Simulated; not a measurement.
# MgO (Fm-3m): K_Mg, q = +1, part 2 of 2

Wanted: the geometry of K_Mg at charge +1 in MgO (Fm-3m), and the states that it brings. We take a cell of 54 host atoms with 1 Mg taken out and 1 K put in.

Plane-wave PAW DFT, r2SCAN; relaxation and single points of a defect supercell at fixed charge in a uniform background.

So far: The starting structure; Relaxation, r2SCAN.

## 2. Relaxation, r2SCAN (continued)

Level of this step: plane-wave PAW DFT, r2SCAN; relaxation of all atoms of a defect supercell at fixed charge in a uniform background; PAW set soft_1.

The steps of the relaxation:

```csv
step,energy less that of the first step (eV),largest force component (eV/Å)
1,0.0000,4.2252
2,-1.9762,1.7983
3,-2.4548,0.1148
4,-2.4561,0.1273
5,-2.4653,0.0228
6,-2.4658,0.0106
```

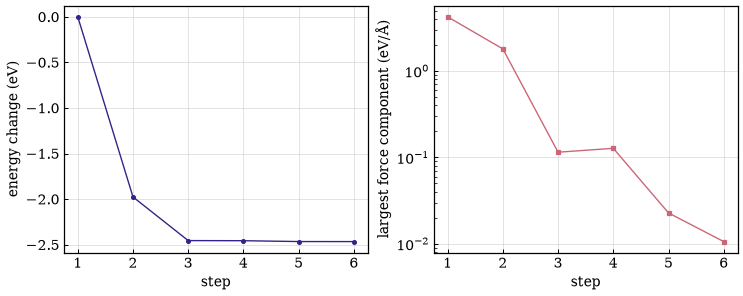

Energy and largest force along the relaxation.

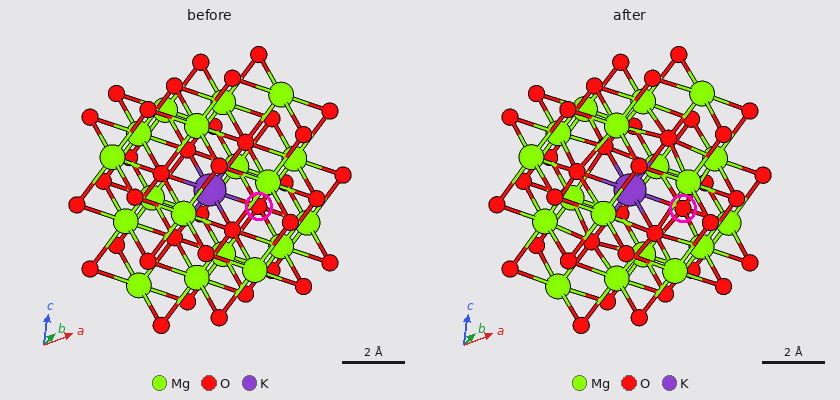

Before and after: the atoms that start within 5 Å of the centre. O50, which moves most, is ringed if it is among them.

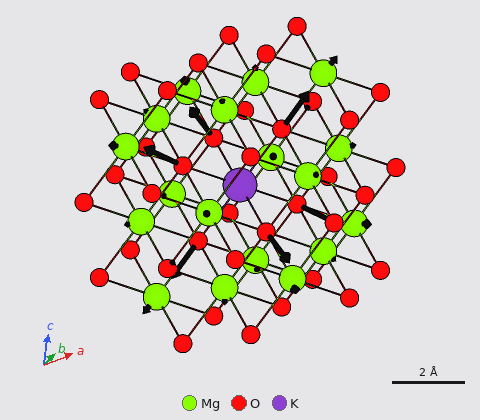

Displacements in the relaxation from the typed sites near the centre, exaggerated, the mean shift taken out; the longest in the cell stands for 0.19 Å.

The atoms that moved most (Å, from the sites as typed, ahead of the random displacement, the mean shift of all atoms taken out):

```csv
atom,dx,dy,dz,length
O50,-0.014,-0.015,0.189,0.190
O46,-0.014,0.188,-0.015,0.190
O28,0.013,0.013,-0.188,0.189
O34,0.187,-0.014,-0.015,0.188
O32,0.012,-0.187,0.014,0.188
O44,-0.186,0.013,0.014,0.187
Mg1,0.007,0.008,0.047,0.048
Mg11,0.006,0.047,0.008,0.048
```

The largest force component ends at 0.0106 eV/Å, within the tolerance of 0.02 eV/Å. The energy fell by 2.47 eV, counted from the randomly displaced start.

Neighbours of K51 at the end:

```csv
atom,distance (Å)
O34,2.290
O46,2.291
O44,2.291
O50,2.292
O32,2.292
O28,2.293
Mg47,2.995
Mg37,2.996
Mg13,2.996
Mg21,2.996
Mg35,2.996
Mg9,2.996
Mg39,3.000
Mg53,3.001
Mg15,3.001
Mg33,3.002
```

## 3. Levels and charges at this geometry

The relaxed structure is kept and the sampling changed to a 2×2×2 shifted mesh. This run also reports how far each state near the gap is spread, and the spin density at the nuclei.

The sampling is now a 2×2×2 shifted mesh.

Input file qp1_M2.point/input.yaml:

```yaml
crystal:
  checkpoint: "../qp1_M2.relax.run"
  host: checkpoint
total_charge: 1
basis:
  ecutwfc: 500
  xc_grid: 2
hamiltonian:
  xc: r2scan
  pseudopotentials: { kind: paw, paw: { folder: soft_1 } }
kpoints:
  mp_grid: { grid: [2, 2, 2], shift: [0.5, 0.5, 0.5] }
magnetization:
  spin_polarized: true
  initial_magnetization: 2
  spin_locking: { lock_magnetization: hard }
scf:
  occupations: { method: fermi_dirac, width: 0.01 }
  max_iter: 80
output:
  forces: true
  eigenvalues: true
  charged_corrections:
    epsilon: 3.24
    static_epsilon: 10.37
    defect_position: [0.666667, 0.666667, 0.333333]
  eigenstates: { localisation: true }
  populations: true
  efg: {}
checkpoint:
  read: "../qp1_M2.relax.run"
  write: "../qp1_M2.point.run"
  compress: false
  write_wavefunctions: false
  write_every: 100000
```

On the command line:

```
> dft run input.yaml --threads 4 --pin off --max-ram 7536MiB --backend cpu --events-out ev --progress --plain --runs-dir out
```

Numbers of over 12 decimals in the logs are rounded to 6 here.

The log of the run:

```text
[...]
crystal.checkpoint: the structure is that of <dir>, a `relax` run, at its step 6: its result, under r2scan at a charge of 1 e; 54 atoms read, 0 with a starting moment; crystal.structure_sha256 for this input is
[...]
Crystal: 54 atoms, lattice volume = 502.776 Å³
Basis set: ecut = 500 eV, 12675 PW (Γ), exchange–correlation on 144×144×144 points (8 copies of the dense FFT grid, shifted against one another)
Bands: 270, of which v1, the nominal top of the filled ones, is band 215 counted from 1 (214 counted from 0)
Symmetry: 1 space group operations
[...]
k-points: 4 of 8 (time reversal used)
[...]
Stability of the state it starts from, as read at its close in the collinear treatment: not read, because the mixer in use, unlike msr1, does not test its closes by its own steps (another_mixer); its run was given moments
Starting moments: Σ|m| = 2 μB on 54 of 54 sites; this step starts from the density that it was given
[...]
SCF iter  15: F=-67070.699842 eV  HF=-67070.699842 eV  |F-HF|=4.51e-10  |Δ(HF+E_count)|=  6.84e-10  Δρ=6.15e-7 (↑4.61e-7 ↓6.15e-7)  dr2=3.04e-9  dr2_τ=8.53e-11  dr2_m=2.01e-10  M=2.000 μB ∫|m|=2.242 μB  ethr=4.29e-12  ⟨swp⟩=2.0  Hψ=3088  notcnv=0
SCF 1 converged in 15 iterations: F = -67070.699842 eV  dr2 = 3.04e-9
[...]
this state was not tested for a lower state beside it, because the mixer in use, unlike msr1, does not test its closes by its own steps (another_mixer; see scf.mixing.algorithm and scf.lower_state_search)
SCF converged after 15 iterations
Magnetization: 2.0000 μB (216.0000 up, 214.0000 down)
Absolute magnetization: 2.2392 μB (∫|ρ↑−ρ↓|, with the PAW one-centre terms)
[...]
Per-site moments (μB) at R_I (Å): [(0.00123505, 0.809229), (0.062543, 0.863342), (-0.000359506, 0.866415), [... 51 left out ...]
Free energy (F): -67070.699842 eV
[...]
Internal energy: -67070.699761 eV  (E = F + TS)
E sigma→0 (E₀):  -67070.699802 eV
Entropy (-TS):   -0.000081 eV (-0.002 meV/atom)
Fermi energy:    7.727214 (↑ 10.855175, ↓ 7.725628) eV
[...]
--- Forces (eV/Å), atoms counted from 1 ---
  atom   1  Mg    -0.06336428    -0.06492974     0.09519362
  atom   2  O      0.00125263     0.00228980    -0.04018311
  [... 6 atoms left out ...]
  atom   9  Mg    -0.08705387     0.08462398     0.00136763
  [... 3 atoms left out ...]
  atom  13  Mg    -0.08817245    -0.00225420     0.08540994
  [... 14 atoms left out ...]
  atom  28  O     -0.04005477    -0.04240131     0.17249350
  [... 3 atoms left out ...]
  atom  32  O     -0.04114408     0.16976100    -0.04577928
  [... 1 atom left out ...]
  atom  34  O     -0.16347666     0.04870870     0.05061229
  [... 9 atoms left out ...]
  atom  44  O      0.16354775    -0.04211410    -0.04563880
  [... 1 atom left out ...]
  atom  46  O      0.04446423    -0.16769163     0.05025752
  atom  47  Mg     0.00051303     0.09222205    -0.08737911
  [... 2 atoms left out ...]
  atom  50  O      0.04524579     0.04889478    -0.17275099
  atom  51  K     -0.00551279    -0.00423146    -0.00382868
  [... 3 atoms left out ...]
  max |Σ_I F_I| component: 1.04e-2 eV/Å
--- PAW observables at the nuclei: V_zz in 10²¹ V/m², potentials from the cell's mean, atoms counted from 1 ---
  [... 16 lines on atoms farther from the defect left out ...]
  atom   9  Mg V_zz =    +0.473788   η = 0.5583   by run symmetry: allowed
            electrostatic potential = -1105.738731 V   contact ρ = 7811.473180 e/Å³   contact ρ_s (e/Å³): all electrons -0.053276, valence -0.051886
  [... 6 lines on atoms farther from the defect left out ...]
  atom  13  Mg V_zz =    +0.469669   η = 0.5967   by run symmetry: allowed
[...]
atom  28  O  V_zz =    +2.492553   η = 0.1609   by run symmetry: allowed
[...]
atom  32  O  V_zz =    +2.524973   η = 0.1595   by run symmetry: allowed
[...]
atom  34  O  V_zz =    +2.676470   η = 0.1544   by run symmetry: allowed
[...]
atom  44  O  V_zz =    +2.600172   η = 0.1535   by run symmetry: allowed
[...]
atom  46  O  V_zz =    +2.601625   η = 0.1605   by run symmetry: allowed
[...]
atom  47  Mg V_zz =    +0.469137   η = 0.6169   by run symmetry: allowed
[...]
atom  50  O  V_zz =    +2.576892   η = 0.1627   by run symmetry: allowed
[...]
atom  51  K  V_zz =    +2.251376   η = 0.0350   by run symmetry: allowed
[...]
--- Charged-cell corrections in eV (Makov–Payne, q = +1.000 e, ε = 3.240 of the electrons, 10.370 with the ions) ---
[...]
E_corr1          = +0.807157  (monopole, q²α_M/2εL)
  F Makov-Payne    = n/a  (the rows are of the electrons' constant alone; dft place-levels tells what screens the charge)
[...]
--- Band table (eV; the first three rows and the last of 8) ---
[...]
[... further k-points left out ...]
--- Löwdin populations: 54 sites ---
  site symbol       q [e]    m [muB]
     0     Mg      8.4275    -0.0044
     1      O      7.3835     0.0683
  [... 6 atoms left out ...]
     8     Mg      8.4230    -0.0033
  [... 3 atoms left out ...]
    12     Mg      8.4230    -0.0033
  [... 14 atoms left out ...]
    27      O      7.2936     0.2140
  [... 3 atoms left out ...]
    31      O      7.2929     0.2151
  [... 1 atom left out ...]
    33      O      7.2897     0.2199
  [... 9 atoms left out ...]
    43      O      7.2912     0.2176
  [... 1 atom left out ...]
    45      O      7.2914     0.2173
    46     Mg      8.4230    -0.0033
  [... 2 atoms left out ...]
    49      O      7.2920     0.2165
    50      K      8.1642     0.0466
  [... 3 atoms left out ...]
  spilling = 0.008322 (of n_electrons = 430.000000)
```

Run time: 3.4 min. Hardware: 4 threads of Arm Neoverse V1, shared host; peak memory 3.9 GiB; 13 min of CPU time.

In the SCF lines HF is the Harris–Foulkes energy and dr2 the Hartree energy of the density residual, in eV; the loop may stop once dr2 is under the threshold and the program's other checks hold. Hψ counts applications of the Hamiltonian.

Under r2SCAN at a 2×2×2 shifted mesh the largest force component on this structure is 0.17 eV/Å, so it isn't at rest in these settings.

From eigenstates.tsv, first k-point; energies on the run's zero. The participation number counts the atoms that a state is spread over, of 54; bands count from 0.

```csv
spin,band,energy (eV),occupation,participation,largest share on,share
down,208,7.328,1.00,22.4,O34,0.06
down,209,7.469,1.00,27.4,O12,0.05
down,210,7.469,1.00,27.4,O24,0.05
down,211,7.569,1.00,15.4,O28,0.10
down,212,7.592,1.00,24.5,O50,0.08
down,213,7.593,1.00,24.3,O34,0.09
down,214,7.927,0.00,15.6,O46,0.13
down,215,7.927,0.00,15.5,O34,0.14
down,216,14.102,0.00,53.2,O52,0.02
down,217,16.008,0.00,52.2,O8,0.02
down,218,16.524,0.00,41.1,K51,0.07
up,210,7.233,1.00,21.6,O28,0.08
up,211,7.300,1.00,30.6,O14,0.04
up,212,7.360,1.00,27.9,O2,0.05
up,213,7.360,1.00,27.8,O24,0.05
up,214,7.646,1.00,29.4,O16,0.04
up,215,7.646,1.00,29.4,O24,0.04
up,216,14.057,0.00,53.3,O52,0.02
up,217,15.967,0.00,52.4,O8,0.02
up,218,16.485,0.00,40.7,K51,0.07
up,219,16.742,0.00,48.2,O8,0.03
up,220,16.742,0.00,48.3,O30,0.03
```

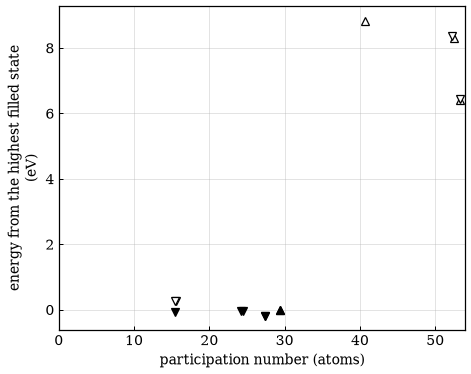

States next to the filling edge at the first k-point: energy against spread. Filled marks are occupied, open marks empty; triangles up and down are the spins.

Under r2SCAN at the first k-point of a 2×2×2 shifted mesh, the highest filled state is spin up, spread over 29 of 54 atoms, and the lowest empty one, 0.28 eV above it, is spin down, spread over 16 of 54 atoms.

Valence electrons by atom (Löwdin), nearest atoms first, with the excess over far atoms of the same element, which can also hold differences between inequivalent host sites (the log counts sites from 0):

```csv
atom,distance from the centre (Å),electrons,excess
K51,0.00,8.164,-
O46,2.29,7.291,-0.104
O34,2.29,7.290,-0.105
O44,2.29,7.291,-0.104
O50,2.29,7.292,-0.103
O28,2.29,7.294,-0.102
O32,2.29,7.293,-0.102
Mg47,2.99,8.423,-0.007
```

The largest moments in the atoms' spheres: O34 0.19, O44 0.19, O46 0.19, O50 0.19, O32 0.19, O28 0.19 μB.

Contact couplings A = (2/3) μ0 ge μB gN μN ρs / (2S h), for each element's most abundant magnetic isotope:

```csv
atom,isotope,distance from the centre (Å),contact spin density (e/Å³),A (MHz)
O34,17O,2.29,0.191,-8.6
O44,17O,2.29,0.189,-8.5
O46,17O,2.29,0.188,-8.5
O50,17O,2.29,0.187,-8.4
O32,17O,2.29,0.186,-8.4
O28,17O,2.29,0.185,-8.3
O42,17O,4.70,0.0508,-2.3
O18,17O,4.71,0.0501,-2.3
O4,17O,4.70,0.0496,-2.2
O24,17O,4.71,0.0488,-2.2
```

From the caveats of place-levels on the r2SCAN run of this state at a 2×2×2 shifted mesh, each cut to its opening words:

- charge +1 (2 μB): it parts from the run at its places by a charge that spreads by about 2.1 Å along one vector (1.3 Å or more is wide), by its potential at epsilon 3.24, taken [...]
- charge +1 (2 μB): a band-filling correction moves a carrier to the host's band edge, which changes its energy by -0.100 eV
- charge +1 (2 μB): its alignment with the host at atomic sites is doubtful: the cell is too small to show whether the defect's potential has decayed: take a larger one
- charge +1 (2 μB): flagged: stability check not made

## 4. What came out

| Quantity | Value |
| --- | --- |
| charge | +1 |
| total moment | 2.00 μB, locked in the input |
| energy gained in the first finished relaxation of this state as set up | 2.47 eV, from the randomly displaced start |
| largest displacement from the ideal sites | 0.19 Å |
| neighbours of K51 | O 2.29, O 2.29, O 2.29, O 2.29, O 2.29, O 2.29 Å |
| move of K51 off its site | 0.00 Å |
| highest filled state at the first k-point | spin up, spread over 29 of 54 atoms |
| lowest empty state at the first k-point | 0.28 eV above it, spin down, spread over 16 of 54 atoms |
| largest moment in an atom's sphere | 0.19 μB on O34; 5 others come within a tenth of that |

At charge +1 the cell relaxes by 2.47 eV from its start (a figure that depends in part on that start) in its first finished relaxation; after the last one (r2SCAN) atoms stand up to 0.19 Å from the ideal sites; at the first k-point the highest filled state is spread over 29 of 54 atoms and the lowest empty one lies 0.28 eV above it. place-levels (r2SCAN) holds charge +1 at 2 μB (lowest) and 0 μB (0.08 eV over the lowest), and puts (+1/0) at 0.00 eV (with band filling) above the valence top, with a gap of 5.68 eV. The energy fell by 2.466 eV from the randomly displaced start; against the sites as typed, O50 ends farthest off, by 0.19 Å, once the mean shift is taken out. Against a neutral run at the same places, place-levels reads the difference in charge as wide (2.07 Å where it is widest against the cell, wide from 1.26 Å); the carrier so read can be that of either run. Under r2SCAN at a 2×2×2 shifted mesh, the place-levels run that reads this state adds a band-filling term of -0.10 eV, which it does where it finds carriers beyond a band edge of the host. Under r2SCAN the spin or a carrier reads as spread out; as far as it is, those hyperfine couplings shrink as the cell grows and aren't those of a centre alone. Keep in mind: the images are only 8.9 Å apart; r2SCAN makes the gap too small and tends to spread out bound carriers; force components of up to 0.17 eV/Å remain in a run at the final settings.

[Logs are printed without paths, hosts, clocks, repeated set-up lines and the standing remarks that a program may print on its own settings, such as how far it seeks lower states.]

[Hosts, paths, dates, database ids (printed as entryN), source tags and the programs' standing remarks are cut or masked in the printed files.]

[A defect's name tells the site on which it was built; relaxed atoms can leave that site.]

[For some hosts the program warned that the k-mesh of the response run may be too coarse for force constants and the static dielectric constant; such warnings are not shown here.]
